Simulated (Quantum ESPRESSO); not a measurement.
# Phonon dispersion of La

Lanthanum (La), hexagonal, space group P6₃/mmc (No. 194), with a = 3.791 Å and c = 6.094 Å. The phonons were computed with PBE in Quantum ESPRESSO by linear response on a 3 × 3 × 2 mesh of wavevectors (a plane-wave cutoff of 544 eV and 12 × 12 × 6 k-points), at the computed lattice constants.

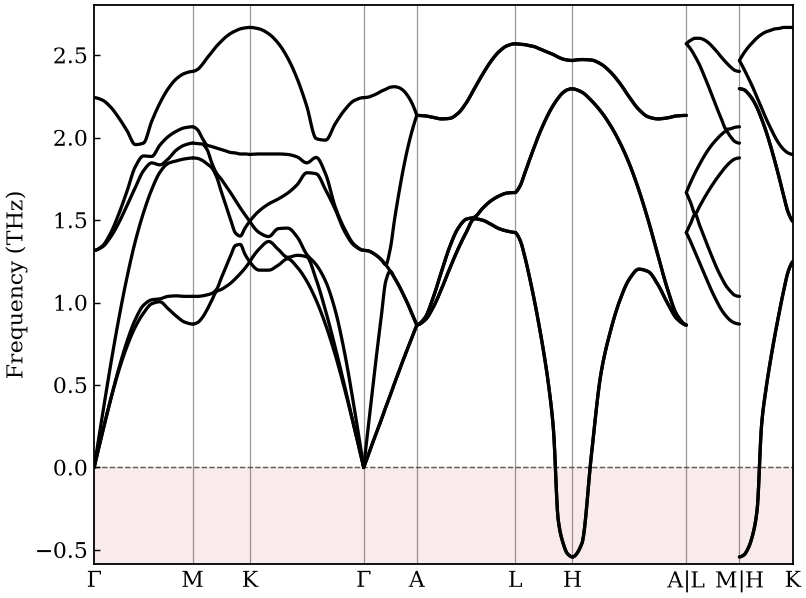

Imaginary frequencies are drawn below zero, as usual. Two branches dip below zero; the softest mode has 0.54i THz, at H. In the harmonic approximation the energy therefore falls when the atoms are displaced along that mode, so this structure of La isn't a minimum of the energy with PBE. So small an imaginary frequency can change sign with the volume or the settings. Vibrations at finite temperature, which this calculation leaves out, can still hold such a structure together.

The structure is taken as given: this run doesn't tell whether it is the form that the compound takes at room conditions.

The underlying crystal structure is not the ambient form of La, or its cell was measured under non-ambient conditions.

Wall times in the study that this comes from, which may hold more runs than are used here (PBE, La, 2 atoms, k-mesh 12×12×6, cutoff 40 Ry, q-mesh 3×3×2), on shared hosts:

| program | run | hardware | wall time |
| --- | --- | --- | --- |
| Quantum ESPRESSO's ph.x | phonons by linear response | 8 MPI ranks of Intel Xeon at 2.70GHz | 44 min |
| Quantum ESPRESSO's matdyn.x | phonon dispersion | 1 thread of Intel Xeon at 2.70GHz | 0.63 s |

Each time is that of one step. Some steps read the files of earlier runs, which need not all be listed here.

[This study's Quantum ESPRESSO runs used version 7.5.]
